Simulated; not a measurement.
# V_N-Sb_Al in AlN (F-43m), charge −1, part 2 of 2

One charge state (−1) of a complex in AlN (F-43m), run in a cell of 54 host atoms with 1 site emptied and Sb put on another atom's site.

Plane-wave PAW DFT, r2SCAN; relaxation and single points of a defect supercell at fixed charge in a uniform background.

So far: Set-up; Geometry, r2SCAN.

### 2. Geometry, r2SCAN (continued)

Level of this step: plane-wave PAW DFT, r2SCAN; relaxation of all atoms of a defect supercell at fixed charge in a uniform background; PAW set soft_1.

The steps of the relaxation:

```
step  energy less that of the first step (eV)  largest force component (eV/Å)
   1                                   0.0000                          4.5789
   2                                  -3.6479                          3.5491
   3                                  -4.8122                          0.8306
   4                                  -5.1860                          1.0949
   5                                  -5.4264                          0.7756
   6                                  -5.5870                          0.5565
   7                                  -5.6631                          0.2443
   8                                  -5.6378                          0.4217
   9                                  -5.6913                          0.1750
  10                                  -5.6954                          0.3135
  11                                  -5.7097                          0.1194
  12                                  -5.7134                          0.0338
  13                                  -5.7142                          0.0199
```

Relaxation step 8 was tried and not accepted.

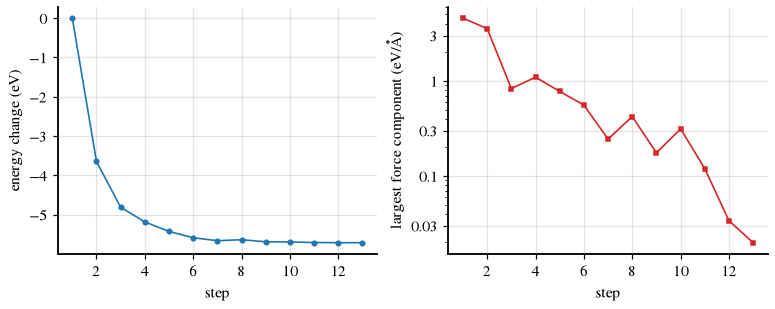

Energy and largest force along the relaxation.

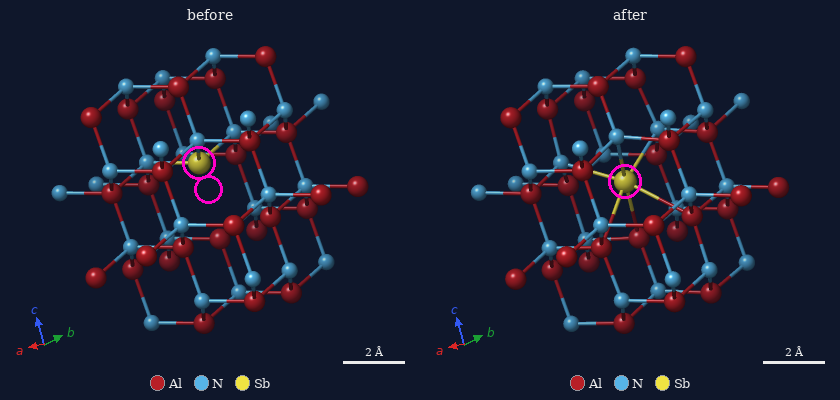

Before and after: the atoms that start within 5 Å of the centre. Sb28, which moves most, is ringed if it is among them. A ring with no atom in it marks the empty centre.

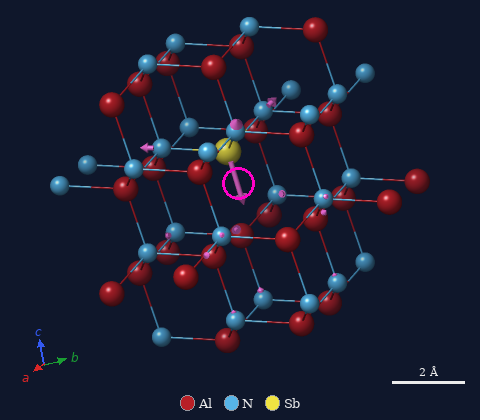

Displacements in the relaxation from the typed sites near the centre, exaggerated, the mean shift taken out; the longest in the cell stands for 0.64 Å. A ring marks the centre wherever it is empty.

The atoms that moved most (Å, from the sites as typed, ahead of the random displacement, the mean shift of all atoms taken out):

```
atom      dx      dy      dz  length
Sb28  -0.406  -0.405   0.291   0.643
 N29   0.162   0.161   0.106   0.252
 N12   0.127  -0.112  -0.094   0.194
 N24  -0.112   0.126  -0.094   0.193
Al27  -0.021  -0.021  -0.147   0.150
 N22  -0.077   0.005  -0.049   0.091
 N10   0.005  -0.076  -0.048   0.090
Al44  -0.002   0.076   0.028   0.081
```

The largest force component ends at 0.0199 eV/Å, within the tolerance of 0.02 eV/Å. The energy fell by 5.71 eV, counted from the randomly displaced start.

The atoms nearest to the centre after the run:

```
atom  distance (Å)
Sb28         0.324
Al44         2.417
Al32         2.424
Al27         2.444
 N24         2.555
 N12         2.563
 N29         2.631
Al23         3.229
Al11         3.234
Al46         3.242
Al40         3.247
Al34         3.248
Al17         3.257
 N39         3.262
 N45         3.265
 N33         3.268
```

### 3. Single point

Defect states can disperse in a cell of this size, so the energy is taken again at a 2×2×2 shifted mesh, on the relaxed structure. This run also reports how far each state near the gap is spread, and the spin density at the nuclei.

The sampling is now a 2×2×2 shifted mesh.

Contents of qm1_M2.point/input.yaml:

```yaml
crystal:
  checkpoint: "../qm1_M2.relax.run"
  host: checkpoint
total_charge: -1
basis:
  ecutwfc: 500
  xc_grid: 2
hamiltonian:
  xc: r2scan
  pseudopotentials: { kind: paw, paw: { folder: soft_1 } }
kpoints:
  mp_grid: { grid: [2, 2, 2], shift: [0.5, 0.5, 0.5] }
magnetization:
  spin_polarized: true
  initial_magnetization: 2
  spin_locking: { lock_magnetization: hard }
scf:
  occupations: { method: fermi_dirac, width: 0.01 }
  max_iter: 60
output:
  forces: true
  eigenvalues: true
  charged_corrections:
    epsilon: 4.64
    static_epsilon: 8.51
    defect_position: [0.375, 0.375, 0.541667]
  eigenstates: { localisation: true }
  populations: true
  efg: {}
  band_densities: [{ bands: [v1, v1] }, { bands: [c1, c1] }]
  write_density: true
  write_potential: true
  volumetric_format: npy
checkpoint:
  read: "../qm1_M2.relax.run"
  write: "../qm1_M2.point.run"
  compress: false
  write_wavefunctions: false
  write_every: 100000
```

Started as:

```
dft run input.yaml --threads 4 --pin off --max-ram 7536MiB --backend cpu --events-out ev --progress --plain --runs-dir out
```

Numbers of over 12 decimals in the logs are rounded to 6 here.

The program printed:

```text
[...]
crystal.checkpoint: the structure is that of <dir>, a `relax` run, at its step 13: its result, under r2scan at a charge of -1 e; 53 atoms read, 0 with a starting moment; crystal.structure_sha256 for this input is
Sb: output.efg is read without spin–orbit coupling, which moves field gradients at and beside such atoms by some per cent and up to a factor of two; PAW files take it under magnetization.noncollinear and magnetization.spin_orbit
[...]
Crystal: 53 atoms, lattice volume = 563.102 Å³
Basis set: ecut = 500 eV, 14331 PW (Γ), exchange–correlation on 144×144×144 points (8 copies of the dense FFT grid, shifted against one another)
Bands: 166, of which v1, the nominal top of the filled ones, is band 112 counted from 1 (111 counted from 0)
Symmetry: 1 space group operations
[...]
k-points: 4 of 8 (time reversal used)
[...]
Stability of the state it starts from, as read at its close in the collinear treatment: not read, because the mixer in use, unlike msr1, does not test its closes by its own steps (another_mixer); its run was given moments
Starting moments: Σ|m| = 2 μB on 53 of 53 sites; this step starts from the density that it was given
[...]
SCF iter  10: F=-30620.982054 eV  HF=-30620.982054 eV  |F-HF|=8.89e-9  |Δ(HF+E_count)|=   1.64e-7  Δρ=1.59e-6 (↑1.59e-6 ↓1.59e-6)  dr2=4.29e-8  dr2_τ=3.63e-10  dr2_m=7.22e-10  M=2.000 μB ∫|m|=2.211 μB  ethr=4.46e-11  ⟨swp⟩=15.5  Hψ=9445  notcnv=0
SCF 1 converged in 10 iterations: F = -30620.982054 eV  dr2 = 4.29e-8
[...]
this state was not tested for a lower state beside it, because the mixer in use, unlike msr1, does not test its closes by its own steps (another_mixer; see scf.mixing.algorithm and scf.lower_state_search)
SCF converged after 10 iterations
Magnetization: 2.0000 μB (113.0000 up, 111.0000 down)
Absolute magnetization: 2.2165 μB (∫|ρ↑−ρ↓|, with the PAW one-centre terms)
[...]
Per-site moments (μB) at R_I (Å): [(-2.2079961245609833e-5, 0.777832), (-0.000214642, 0.776667), (0.00391747, 0.771232), [... 50 left out ...]
Free energy (F): -30620.982054 eV
[...]
Internal energy: -30620.982054 eV  (E = F + TS)
E sigma→0 (E₀):  -30620.982054 eV
Fermi energy:    10.122398 (↑ 10.665716, ↓ 9.936263) eV
[...]
--- Forces (eV/Å), atoms counted from 1 ---
  atom   1  Al     0.05290343     0.04555221     0.04961589
  atom   2  N     -0.02592446    -0.03341142    -0.03360860
  [... 8 atoms left out ...]
  atom  11  Al     0.03601398     0.05284948     0.02586945
  atom  12  N     -0.13372768     0.21388214     0.04968736
  [... 10 atoms left out ...]
  atom  23  Al     0.06122316     0.04238217     0.03819163
  atom  24  N      0.21002796    -0.12334512     0.05207043
  [... 2 atoms left out ...]
  atom  27  Al     0.07828612     0.08538576    -0.01479189
  atom  28  Sb    -0.07412376    -0.05692764    -0.29138551
  atom  29  N     -0.18044820    -0.17483109    -0.09477216
  [... 2 atoms left out ...]
  atom  32  Al    -0.11014307     0.00450892     0.10275713
  [... 11 atoms left out ...]
  atom  44  Al    -0.00591713    -0.10888896     0.09794718
  [... 1 atom left out ...]
  atom  46  Al    -0.04704546     0.10375286     0.12356926
  [... 7 atoms left out ...]
  max |Σ_I F_I| component: 3.12e-2 eV/Å
--- PAW observables at the nuclei: V_zz in 10²¹ V/m², potentials from the cell's mean, atoms counted from 1 ---
  [... 20 lines on atoms farther from the defect left out ...]
  atom  11  Al V_zz =    -0.930437   η = 0.3092   by run symmetry: allowed
            electrostatic potential = -1231.303365 V   contact ρ = 10108.242730 e/Å³   contact ρ_s (e/Å³): all electrons -0.052360, valence -0.050933
  atom  12  N  V_zz =    +2.164089   η = 0.0711   by run symmetry: allowed
[...]
atom  23  Al V_zz =    -0.915637   η = 0.3208   by run symmetry: allowed
[...]
atom  24  N  V_zz =    +2.199968   η = 0.0735   by run symmetry: allowed
[...]
atom  27  Al V_zz =    +2.329910   η = 0.3220   by run symmetry: allowed
[...]
atom  28  Sb V_zz =   -42.071174   η = 0.3032   by run symmetry: allowed
[...]
atom  29  N  V_zz =    -0.213306   η = 0.2618   by run symmetry: allowed
[...]
atom  32  Al V_zz =    +2.566843   η = 0.2047   by run symmetry: allowed
[...]
atom  44  Al V_zz =    +2.543937   η = 0.2127   by run symmetry: allowed
[...]
atom  46  Al V_zz =    -1.727636   η = 0.2604   by run symmetry: allowed
[...]
--- Charged-cell corrections in eV (Makov–Payne, q = -1.000 e, ε = 4.640 of the electrons, 8.510 with the ions) ---
[...]
E_corr1          = +0.542727  (monopole, q²α_M/2εL)
  F Makov-Payne    = n/a  (the rows are of the electrons' constant alone; dft place-levels tells what screens the charge)
[...]
--- Band table (eV; the first three rows and the last of 8) ---
[...]
[... further k-points left out ...]
--- Löwdin populations: 53 sites ---
  site symbol       q [e]    m [muB]
     0     Al      1.8954    -0.0001
     1      N      6.0590    -0.0001
  [... 8 atoms left out ...]
    10     Al      1.9146    -0.0034
    11      N      6.0322     0.2330
  [... 10 atoms left out ...]
    22     Al      1.9147    -0.0035
    23      N      6.0310     0.2348
  [... 2 atoms left out ...]
    26     Al      2.2226     0.0966
    27     Sb     14.3330     0.4251
    28      N      6.0835     0.1211
  [... 2 atoms left out ...]
    31     Al      2.1856     0.2353
  [... 11 atoms left out ...]
    43     Al      2.1868     0.2323
  [... 1 atom left out ...]
    45     Al      1.9100     0.0015
  [... 7 atoms left out ...]
  spilling = 0.008238 (of n_electrons = 224.000000)
--- Band densities, each state counted as filled ---
  window                                       electrons  max residual (eV)  cut levels
  bands: [v1, v1]                    1.000000 + 1.000000             4.2e-4           0
  bands: [c1, c1]                    1.000000 + 1.000000             4.4e-4           0
```

Run time: 82 s. Hardware: 4 threads of Intel Xeon Platinum 8223CL at 3.00GHz (Skylake/Cascade Lake), shared host; peak memory 3.1 GiB; 5.1 min of CPU time.

Under r2SCAN at a 2×2×2 shifted mesh the largest force component on this structure is 0.29 eV/Å, so it isn't at rest in these settings.

States next to the filling edge at the first k-point, on the run's own zero (eigenstates.tsv). The participation number counts the atoms that a state is spread over, of 53; bands count from 0.

```
spin  band  energy (eV)  occupation  participation  largest share on  share
down   105        6.642        1.00           27.7               N37   0.06
down   106        6.763        1.00           26.0               N29   0.08
down   107        6.782        1.00           29.2               N29   0.06
down   108        7.044        1.00            7.0               N29   0.33
down   109        7.075        1.00            9.5               N12   0.19
down   110        9.638        1.00            9.0              Sb28   0.24
down   111       10.676        0.00            8.6              Sb28   0.27
down   112       11.111        0.00           10.9              Sb28   0.19
down   113       11.994        0.00           44.7              Al32   0.04
down   114       12.123        0.00           46.6               Al3   0.04
down   115       12.139        0.00           47.6              Al27   0.04
  up   107        6.739        1.00           29.9               N29   0.06
  up   108        6.876        1.00            9.0               N29   0.28
  up   109        6.885        1.00           16.9               N12   0.10
  up   110        9.279        1.00            8.8              Sb28   0.25
  up   111        9.479        1.00            8.7              Sb28   0.25
  up   112       10.060        1.00           10.6              Sb28   0.18
  up   113       11.875        0.00           37.8              Al32   0.07
  up   114       11.966        0.00           41.9              Al27   0.05
  up   115       12.081        0.00           46.6              Al27   0.04
  up   116       12.472        0.00           45.3              Sb28   0.06
  up   117       12.679        0.00           41.6              Al44   0.06
```

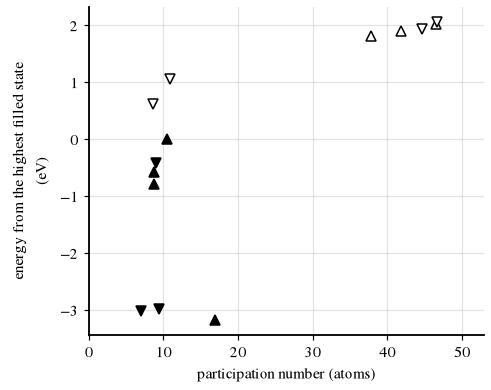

States next to the filling edge at the first k-point: energy against spread. Filled marks are occupied, open marks empty; triangles up and down are the spins.

Under r2SCAN at the first k-point of a 2×2×2 shifted mesh, the highest filled state is spin up, spread over 11 of 53 atoms, and the lowest empty one, 0.62 eV above it, is spin down, spread over 9 of 53 atoms.

Löwdin populations of the atoms near the centre, and their excess over far atoms of the same element, which can also hold differences between inequivalent host sites (the log counts sites from 0):

```
atom  distance from the centre (Å)  electrons  excess
Sb28                          0.32     14.333       -
Al44                          2.42      2.187   0.287
Al32                          2.42      2.186   0.286
Al27                          2.44      2.223   0.323
 N24                          2.55      6.031  -0.027
 N12                          2.56      6.032  -0.025
 N29                          2.63      6.084   0.026
Al23                          3.23      1.915   0.015
```

The largest moments in the atoms' spheres: N24 0.17, N12 0.17, Sb28 0.17, N29 0.09, N16 0.05, N39 0.05 μB.

Contact couplings A = (2/3) μ0 ge μB gN μN ρs / (2S h), for each element's most abundant magnetic isotope:

```
atom  isotope  distance from the centre (Å)  contact spin density (e/Å³)  A (MHz)
Sb28    121Sb                          0.32                         40.5   3228.7
Al32     27Al                          2.42                         1.20    103.9
Al44     27Al                          2.42                         1.18    102.1
 N24      14N                          2.55                         1.09     26.2
 N12      14N                          2.56                         1.08     25.9
Al27     27Al                          2.44                        0.210     18.2
 Al3     27Al                          4.98                        0.169     14.6
 N29      14N                          2.63                        0.560     13.4
 N16      14N                          3.27                        0.378      9.1
 N39      14N                          3.26                        0.376      9.0
```

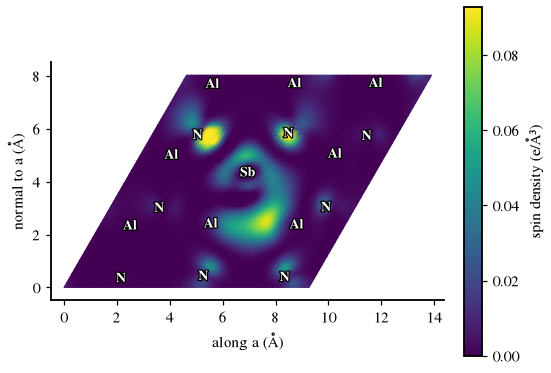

Spin density in the ac plane at fractional y = 0.375, through the centre, with atoms of Al and N and Sb within 0.45 Å of it.

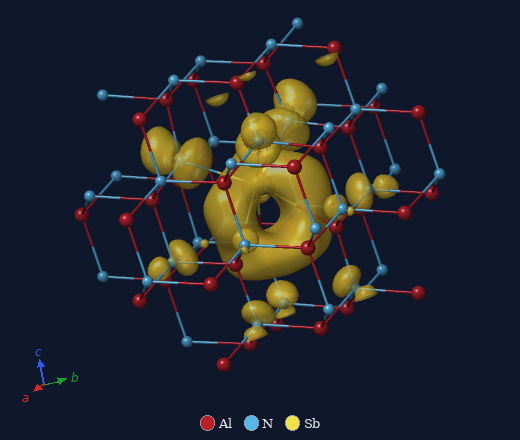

Surface of spin density = 0.02 e/Å³, which holds about 70 % of the integral of its size. Atoms within 5.5 Å of the centre are drawn.

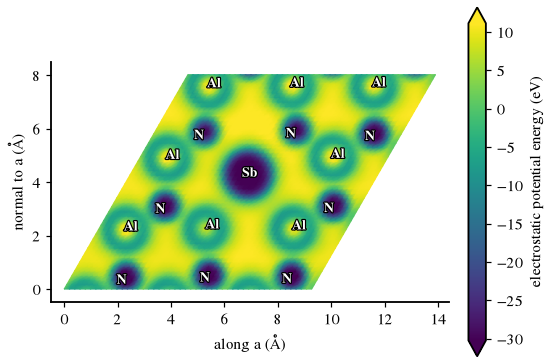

Electrostatic potential energy in the ac plane at fractional y = 0.375, through the centre, with atoms of Al and N and Sb within 0.45 Å of it. With pseudopotentials it is smooth inside the atoms' cores, unlike the true potential.

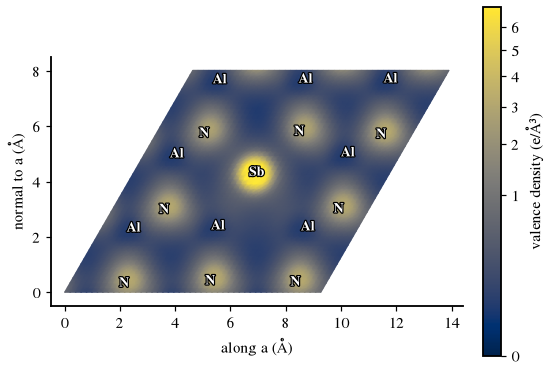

Valence density in the ac plane at fractional y = 0.375, through the centre, with atoms of Al and N and Sb within 0.45 Å of it. It is the smooth field of the valence electrons, not physical close to the nuclei. The colour scale is stretched toward low values.

From the caveats of place-levels on the r2SCAN run of this state at a 2×2×2 shifted mesh, each cut to its opening words:

- charge −1 (2 μB): it parts from the run at its places by a charge that spreads by about 2 Å along one vector (1.3 Å or more is wide), by its potential at epsilon 4.64, taken for [...]
- charge −1 (2 μB): its alignment with the host at atomic sites is doubtful: the mean over the far sites moves by +0.0573 eV from their farther parts to their nearer, more than [...]
- charge −1 (2 μB): its sublattices stand up to 0.0064 Å off the host's, which by the two runs' forces adds about +0.01 eV to its energy against the host's, and moves the band [...]
- charge −1 (2 μB): its displacements don't fall off away from the defect: farther atoms stand 0.02 Å off the host's places
- charge −1 (2 μB): flagged: stability check not made

### 4. Outcome

| Quantity | Value |
| --- | --- |
| charge | −1 |
| total moment | 2.00 μB, locked in the input |
| energy over the lowest state of this charge, uncorrected | 0.34 eV |
| energy gained in the first finished relaxation of this state as set up | 5.71 eV, from the randomly displaced start |
| largest displacement from the ideal sites | 0.64 Å |
| atoms nearest to the centre | Sb 0.32, Al 2.42, Al 2.42, Al 2.44, N 2.55, N 2.56 Å |
| correction by place-levels, image charge and alignment (r2SCAN) | 0.00 eV |
| highest filled state at the first k-point | spin up, spread over 11 of 53 atoms |
| lowest empty state at the first k-point | 0.62 eV above it, spin down, spread over 9 of 53 atoms |

In words: At charge −1 the cell relaxes by 5.71 eV from its start (a figure that depends in part on that start) in its first finished relaxation; after the last one (r2SCAN) atoms stand up to 0.64 Å from the ideal sites; at the first k-point the highest filled state is spread over 11 of 53 atoms and the lowest empty one lies 0.62 eV above it. place-levels (r2SCAN) holds charge −1 at 0 μB (lowest) and 2 μB (0.34 eV over the lowest), and puts (0/−1) at 3.17 eV above the valence top, with a gap of 3.92 eV. Another run of this charge, with another spin or start, lies 0.34 eV lower under r2SCAN at a 2×2×2 shifted mesh, so this is not the ground state. The energy fell by 5.714 eV from the randomly displaced start; against the sites as typed, Sb28 ends farthest off, by 0.64 Å, once the mean shift is taken out. What this leaves open: r2SCAN makes the gap too small and tends to spread out bound carriers; spin–orbit coupling, which can matter with heavy atoms, is left out; force components of up to 0.29 eV/Å remain in a run at the final settings.

[Logs are printed without paths, hosts, clocks, repeated set-up lines and the standing remarks that a program may print on its own settings, such as how far it seeks lower states.]

[Hosts, paths, dates, database ids (printed as entryN), source tags and the programs' standing remarks are cut or masked in the printed files.]

[A defect's name tells the site on which it was built; relaxed atoms can leave that site.]

[For some hosts the program warned that the k-mesh of the response run may be too coarse for force constants and the static dielectric constant; such warnings are not shown here.]
